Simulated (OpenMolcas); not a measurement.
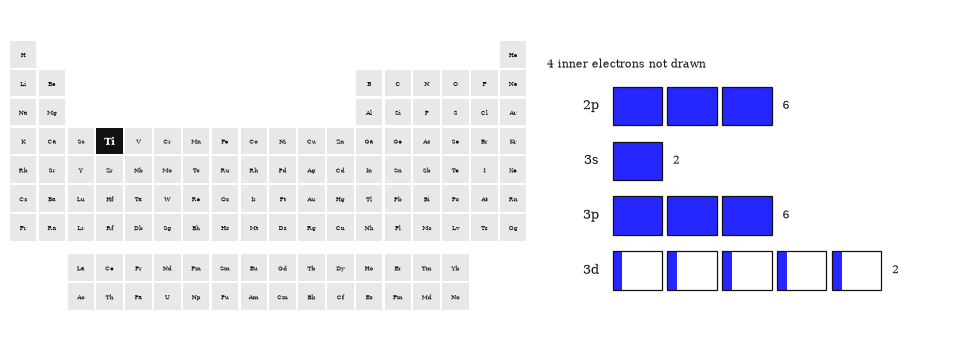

**Figure 1.** Left, the place of titanium in the periodic table; right, the outer shells of the leading configuration of the lowest level: a box for each of the 2l + 1 orbitals, shaded by the share of the shell that is filled, with the electron count at the right.

Ti²⁺: multiconfigurational calculation

Ti²⁺, among 6 point charges of −2.2 e at 1.83 Å, octahedron (Oh), whose field is part of the energies. Computed at this level: state-averaged CASSCF, active space 2 electrons in the shell 3d, basis ANO-RCC-VDZP, DKH2 scalar Hamiltonian, spin-orbit coupling by RASSI with atomic mean-field integrals (OpenMolcas).

**Results in brief**

- outcome: converged
- energy of the lowest spin-free term: −859.82421 hartree
- energy of the lowest spin-orbit level: −859.82444 hartree
- largest spread among components of a term: 0.0 cm⁻¹
- hardware: 1 thread of Intel Xeon @ 2.50GHz (Skylake/Cascade Lake), 16 GiB of memory available, shared host
- wall time: 6.7 s

**Remarks**

Without dynamic correlation the splittings between terms come out too large, often by 20 to 50 %. To bear in mind: point charges lack covalency, field too small at true ligand charges.

**Input**
```
&GATEWAY
Coord
1

Ti 0.0 0.0 0.0
Basis=ANO-RCC-VDZP
Group=XYZ
NoMove
AngMom=0.0 0.0 0.0
AMFI
XField
3 Angstrom 0
1.830000 0.000000 0.000000 -2.200000
0.000000 1.830000 0.000000 -2.200000
0.000000 0.000000 1.830000 -2.200000
&SEWARD
&RASSCF
FileOrb=start.orb
Symmetry=1
Spin=3
nActEl=2 0 0
Inactive=3 6
Ras2=5 0
CIRoot=10 10 1
SDav=10
CIMx=300
Iter=120 100
PrWF=0.3
OrbListing=Nothing
MaxOrb=0
SupSym
1
10 4 5 6 7 8 11 12 13 14 15
0
>>> COPY $Project.JobIph JOB001
&RASSCF
FileOrb=start.orb
Symmetry=1
Spin=1
nActEl=2 0 0
Inactive=3 6
Ras2=5 0
CIRoot=15 15 1
SDav=15
CIMx=300
Iter=120 100
PrWF=0.3
OrbListing=Nothing
MaxOrb=0
SupSym
1
10 4 5 6 7 8 11 12 13 14 15
0
>>> COPY $Project.JobIph JOB002
&RASSI
NrOfJobIphs=2 10 15
1 2 3 4 5 6 7 8 9 10
1 2 3 4 5 6 7 8 9 10 11 12 13 14 15
IphNames
JOB001
JOB002
EJob
SpinOrbit
DIPRint=1.0
SOCoupling=1000.0
Subsets=2
Property=9
'ANGMOM' 1 'ANGMOM' 2 'ANGMOM' 3 'MLTPL  1' 1 'MLTPL  1' 2 'MLTPL  1' 3
'AMFI' 1 'AMFI' 2 'AMFI' 3
SOProperty=3
'ANGMOM' 1 'ANGMOM' 2 'ANGMOM' 3
```

The file start.orb holds starting orbitals from an earlier step. A driver script formed the levels outside the program, from RASSI's spin-orbit matrix and the active-space energies, averaged over the components of each term or state.

Run as:
```bash
OMP_NUM_THREADS=1 MOLCAS_MEM=1689 MOLCAS_PROJECT=a pymolcas a.inp > a.log  # once for each step of the input, in one work folder
```

**Log (extracts)**
```
--- SEWARD ---
Basis set label: TI.ANO-RCC...5S4P2D1F.

      Electronic valence basis set:
      ------------------
      Associated Effective Charge  22.000000 au
      Associated Actual Charge     22.000000 au
      Nuclear Model: Point charge

      Shell  nPrim  nBasis  Cartesian Spherical Contaminant
         s      21       5        X
         p      15       4        X
         d      10       2                 X
         f       6       1                 X
                  Relativistic Douglas-Kroll-Hess integrals:
                    - DKH order of Hamiltonian: 2
                    - DKH order of Properties : 0
                  Atomic mean-field integrals
--- RASSCF ---
Wave function specifications:
      -----------------------------

      Number of closed shell electrons          18
      Number of electrons in active shells       2
      Max number of holes in RAS1 space          0
      Max nr of electrons in RAS3 space          0
      Number of inactive orbitals                9
      Number of active orbitals                  5
      Number of secondary orbitals              20
      Spin quantum number                      1.0
      State symmetry                             1
Orbital specifications:
      -----------------------

      Symmetry species                           1   2
                                                ag  au
      Frozen orbitals                            0   0
      Inactive orbitals                          3   6
      Active orbitals                            5   0
      RAS1 orbitals                              0   0
      RAS2 orbitals                              5   0
      RAS3 orbitals                              0   0
      Secondary orbitals                         7  13
      Deleted orbitals                           0   0
      Number of basis functions                 15  19
      Number of CSFs                            10
      Number of root(s) required                10
      Iter CI   SX   CI       RASSCF       Energy    max ROT     max BLB   max BLB  Level Ln srch  Step   QN
          iter iter root      energy       change     param      element    value   shift minimum  type update
 Nr of preliminary CI iterations:   1
        1   1    6    0  -859.70627584    0.00E+00  -1.15E-01*   5  11 2 -5.67E-02*  0.23   0.00    SX    NO
        2   1    6    0  -859.73361439   -2.73E-02*  4.86E-02    4   7 2  1.05E-02*  0.17   0.00    SX    NO
        3   1    5    0  -859.73667049   -3.06E-03*  1.23E-02    5  11 2 -7.87E-03*  0.15   0.00    SX    NO
        4   1    5    0  -859.73694549   -2.75E-04*  5.20E-03    5   8 2  1.65E-03*  0.15   0.00    SX    NO
        5   1    5    0  -859.73697319   -2.77E-05*  2.09E-03    5  11 2 -1.24E-03*  0.14   1.40    LS   YES
        6   1    5    0  -859.73697570   -2.51E-06* -4.04E-04    5  11 2 -1.28E-03*  0.14   1.01    QN   YES
        7   1    5    0  -859.73697663   -9.35E-07*  2.69E-04    6  12 2  3.54E-04*  0.14   0.77    QN   YES
        8   1    4    0  -859.73697675   -1.17E-07*  3.61E-05    8  15 1 -9.96E-06   0.14   1.04    QN   YES
        9   1    3    0  -859.73697675   -9.41E-10   4.90E-06    6   9 2  2.65E-06   0.14   1.15    QN   YES
      Convergence after  9 iterations
       10   1    3    0  -859.73697675   -2.06E-11   4.90E-06    6  16 2  1.81E-07   0.14   1.15    QN   YES
      Natural orbitals and occupation numbers for root  1
      sym 1:   0.000000   0.980784   0.019216   0.980784   0.019216
      Natural orbitals and occupation numbers for root  2
      sym 1:   0.980794   0.019206   0.019206   0.980794   0.000000
      Natural orbitals and occupation numbers for root  3
      sym 1:   0.980788   0.980788  -0.000000   0.019212   0.019212
::    RASSCF root number  1 Total energy:   -859.82420755
::    RASSCF root number  2 Total energy:   -859.82420755
::    RASSCF root number  3 Total energy:   -859.82420755
::    RASSCF root number  4 Total energy:   -859.73606225
::    RASSCF root number  5 Total energy:   -859.73606225
::    RASSCF root number  6 Total energy:   -859.73606225
::    RASSCF root number  7 Total energy:   -859.69389986
::    RASSCF root number  8 Total energy:   -859.69389986
::    RASSCF root number  9 Total energy:   -859.69389986
::    RASSCF root number 10 Total energy:   -859.60725852
--- RASSCF ---
Wave function specifications:
      -----------------------------

      Number of closed shell electrons          18
      Number of electrons in active shells       2
      Max number of holes in RAS1 space          0
      Max nr of electrons in RAS3 space          0
      Number of inactive orbitals                9
      Number of active orbitals                  5
      Number of secondary orbitals              20
      Spin quantum number                      0.0
      State symmetry                             1
Orbital specifications:
      -----------------------

      Symmetry species                           1   2
                                                ag  au
      Frozen orbitals                            0   0
      Inactive orbitals                          3   6
      Active orbitals                            5   0
      RAS1 orbitals                              0   0
      RAS2 orbitals                              5   0
      RAS3 orbitals                              0   0
      Secondary orbitals                         7  13
      Deleted orbitals                           0   0
      Number of basis functions                 15  19
      Number of CSFs                            15
      Number of root(s) required                15
      Iter CI   SX   CI       RASSCF       Energy    max ROT     max BLB   max BLB  Level Ln srch  Step   QN
          iter iter root      energy       change     param      element    value   shift minimum  type update
 Nr of preliminary CI iterations:   1
        1   1    4    0  -859.68506292    0.00E+00   2.75E-02    8  15 1 -8.26E-03*  0.13   0.00    SX    NO
        2   1    6    0  -859.68581229   -7.49E-04*  4.84E-03    4  12 2 -1.05E-02*  0.12   0.00    SX    NO
        3   1    5    0  -859.68587991   -6.76E-05*  3.42E-03    4  12 2  2.37E-03*  0.12   0.00    SX    NO
        4   1    5    0  -859.68589022   -1.03E-05*  1.35E-03    4  12 2 -2.02E-03*  0.12   0.00    SX    NO
        5   1    5    0  -859.68589239   -2.17E-06* -5.37E-04    4  12 2  8.00E-04*  0.12   0.68    QN   YES
        6   1    4    0  -859.68589308   -6.92E-07* -4.01E-05    4   9 2  3.10E-05   0.12   1.02    QN   YES
        7   1    4    0  -859.68589308   -4.54E-09  -1.10E-05    6  10 2 -1.13E-05   0.12   1.32    QN   YES
      Convergence after  7 iterations
        8   1    4    0  -859.68589308   -3.13E-10  -1.10E-05    4   9 2  3.01E-07   0.12   1.32    QN   YES
      Natural orbitals and occupation numbers for root  1
      sym 1:   0.010700   0.991937   0.010205   0.987158   0.000000
      Natural orbitals and occupation numbers for root  2
      sym 1:   0.994923   0.007610   0.000000   0.989355   0.008111
      Natural orbitals and occupation numbers for root  3
      sym 1:   0.942545   1.039362   0.000000   0.013563   0.004529
::    RASSCF root number  1 Total energy:   -859.78484346
::    RASSCF root number  2 Total energy:   -859.78484346
::    RASSCF root number  3 Total energy:   -859.78484346
::    RASSCF root number  4 Total energy:   -859.78429722
::    RASSCF root number  5 Total energy:   -859.78429722
::    RASSCF root number  6 Total energy:   -859.73545025
::    RASSCF root number  7 Total energy:   -859.68476896
::    RASSCF root number  8 Total energy:   -859.68476896
::    RASSCF root number  9 Total energy:   -859.68476896
::    RASSCF root number 10 Total energy:   -859.67237541
::    RASSCF root number 11 Total energy:   -859.67237541
::    RASSCF root number 12 Total energy:   -859.67237541
::    RASSCF root number 13 Total energy:   -859.54338077
::    RASSCF root number 14 Total energy:   -859.54338077
::    RASSCF root number 15 Total energy:   -859.47162655
--- RASSI ---
SPIN-FREE ENERGIES:
  (Shifted by EMIN (a.u.) =       -859.8242075513)

 SF State       Relative EMIN(au)   Rel lowest level(eV)    D:o, cm**(-1)      L_eff

     1             0.0000000000        0.0000000000              0.0000         2.7
     2             0.0000000000        0.0000000000              0.0000         2.7
     3             0.0000000000        0.0000000000              0.0000         2.7
    11             0.0393640939        1.0711515628           8639.4200         3.0
    12             0.0393640939        1.0711515628           8639.4200         3.0
    13             0.0393640939        1.0711515628           8639.4200         3.0
    14             0.0399103265        1.0860153084           8759.3042         3.1
    15             0.0399103265        1.0860153084           8759.3042         3.1
     4             0.0881452991        2.3985557786          19345.6570         2.8
     5             0.0881452991        2.3985557786          19345.6570         2.8
     6             0.0881452991        2.3985557786          19345.6570         2.8
    16             0.0887572989        2.4152091423          19479.9755         2.7
     9             0.1303076933        3.5458529742          28599.2330         1.3
     7             0.1303076933        3.5458529742          28599.2330         1.3
     8             0.1303076933        3.5458529742          28599.2330         1.3
    17             0.1394385896        3.7943173194          30603.2331         3.1
    18             0.1394385896        3.7943173194          30603.2331         3.1
    19             0.1394385896        3.7943173194          30603.2331         3.1
    20             0.1518321425        4.1315630744          33323.3035         3.8
    21             0.1518321425        4.1315630744          33323.3035         3.8
    22             0.1518321425        4.1315630744          33323.3035         3.8
    10             0.2169490334        5.9034839435          47614.8091         2.8
    23             0.2808267823        7.6416860403          61634.3545         2.9
    24             0.2808267823        7.6416860403          61634.3545         2.9
    25             0.3525810023        9.5942178356          77382.5855         2.3
     Dipole printing threshold changed to   1.00000000E+00
Eigenvalues of complex Hamiltonian:
   -----------------------------------
  (Shifted by EMIN (a.u.) =       -859.8242075513)

 SO State       Relative EMIN(au)   Rel lowest level(eV)    D:o, cm**(-1)     J-value

     1            -0.0002329775        0.0000000000              0.0000         2.0
     2            -0.0002329775        0.0000000000              0.0000         2.1
     3            -0.0002296634        0.0000901815              0.7274         2.0
     4            -0.0002296634        0.0000901815              0.7274         2.1
     5            -0.0002296634        0.0000901815              0.7274         2.1
     6             0.0002212759        0.0123608656             99.6971         2.0
     7             0.0002212759        0.0123608656             99.6971         2.9
     8             0.0002212759        0.0123608656             99.6971         2.9
     9             0.0004457180        0.0184682461            148.9565         2.9
    10             0.0393574012        1.0773090870           8689.0838         2.4
    11             0.0393574012        1.0773090870           8689.0838         2.4
    12             0.0393574012        1.0773090870           8689.0838         2.3
    13             0.0399085243        1.0923059117           8810.0413         2.4
    14             0.0399085243        1.0923059117           8810.0413         2.5
    15             0.0879797357        2.4003902113          19360.4527         2.2
    16             0.0880674709        2.4027776083          19379.7084         2.3
    17             0.0880674709        2.4027776083          19379.7084         2.4
    18             0.0880674709        2.4027776083          19379.7084         2.3
    19             0.0882292317        2.4071793442          19415.2108         2.7
    20             0.0882292317        2.4071793442          19415.2108         2.4
    21             0.0882292317        2.4071793442          19415.2108         2.7
    22             0.0882318664        2.4072510367          19415.7890         2.8
    23             0.0882318664        2.4072510367          19415.7890         2.4
    24             0.0887513619        2.4213872309          19529.8051         2.2
    25             0.1300299991        3.5446361697          28589.4188         0.7
    26             0.1301664627        3.5483495354          28619.3691         1.1
    27             0.1301664627        3.5483495354          28619.3691         1.1
    28             0.1301664627        3.5483495354          28619.3691         1.1
    29             0.1304448859        3.5559258154          28680.4759         1.8
    30             0.1304448859        3.5559258154          28680.4759         1.1
    31             0.1304448859        3.5559258154          28680.4759         1.8
    32             0.1304525437        3.5561341962          28682.1566         1.1
    33             0.1304525437        3.5561341962          28682.1566         2.0
    34             0.1394440587        3.8008057816          30655.5660         2.4
    35             0.1394440587        3.8008057816          30655.5660         2.4
    36             0.1394440587        3.8008057816          30655.5660         2.5
    37             0.1518337280        4.1379458584          33374.7841         3.6
    38             0.1518337280        4.1379458584          33374.7841         3.6
    39             0.1518337280        4.1379458584          33374.7841         1.5
    40             0.2169549927        5.9099857462          47667.2497         2.4
    41             0.2169549927        5.9099857462          47667.2497         2.6
Weights of the five most important spin-orbit-free states for each spin-orbit state.

 SO State  Total energy (au)           Spin-free states, spin, and weights
 -------------------------------------------------------------------------------------------------------
    1        -0.000233       3 1.0  0.6462    1 1.0  0.2759    2 1.0  0.0778   14 0.0  0.0000    5 1.0  0.0000
    2        -0.000233       2 1.0  0.5888    1 1.0  0.3907    3 1.0  0.0204   15 0.0  0.0000    4 1.0  0.0000
    3        -0.000230       2 1.0  0.4993    3 1.0  0.4976    1 1.0  0.0030   11 0.0  0.0000   17 0.0  0.0000
    4        -0.000230       1 1.0  0.4970    2 1.0  0.3254    3 1.0  0.1774   12 0.0  0.0000   13 0.0  0.0000
    5        -0.000230       1 1.0  0.4999    3 1.0  0.3249    2 1.0  0.1752   13 0.0  0.0000   12 0.0  0.0000
    6         0.000221       3 1.0  0.4924    2 1.0  0.4884    1 1.0  0.0191    5 1.0  0.0000    4 1.0  0.0000
    7         0.000221       3 1.0  0.4993    1 1.0  0.4889    2 1.0  0.0117    6 1.0  0.0000    4 1.0  0.0000
    8         0.000221       2 1.0  0.4998    1 1.0  0.4919    3 1.0  0.0082    6 1.0  0.0000    5 1.0  0.0000
    9         0.000446       1 1.0  0.3333    3 1.0  0.3333    2 1.0  0.3333   16 0.0  0.0000    8 1.0  0.0000
   10         0.039357      13 0.0  0.9998    6 1.0  0.0001    5 1.0  0.0001    1 1.0  0.0000    3 1.0  0.0000
   11         0.039357      12 0.0  0.9998    6 1.0  0.0001    4 1.0  0.0001    1 1.0  0.0000    2 1.0  0.0000
   12         0.039357      11 0.0  0.9998    5 1.0  0.0001    4 1.0  0.0001    3 1.0  0.0000    2 1.0  0.0000
```

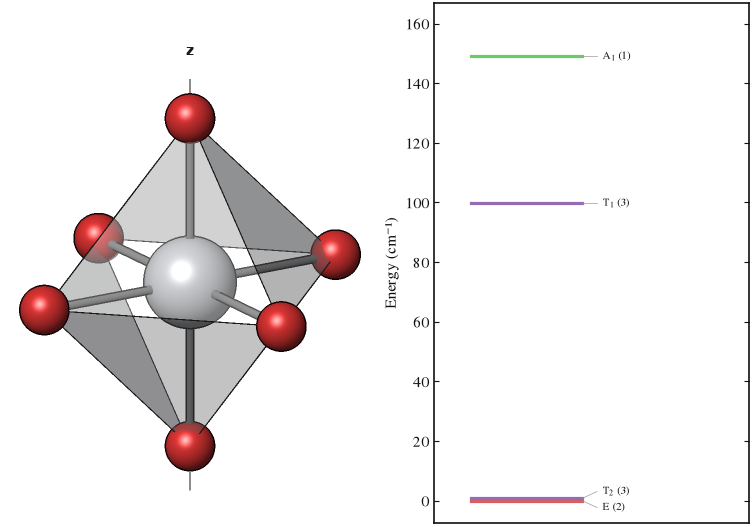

**Figure 2.** Ti²⁺ (3d²) among 6 point charges of −2.2 e at 1.83 Å, arranged as: octahedron (Oh), with its levels. Labels give the representation in O, Td, D4 or D3 as the site allows (double group for half-integer spin) where it could be assigned and, in brackets, the degeneracy; spin-free states, where drawn, share the zero of the spin-orbit levels. The ground level is E, doubly degenerate, 100 % from states of spin multiplicity 3. Its principal g values are all close to zero. The next level lies at 0.73 cm⁻¹ (T₂).
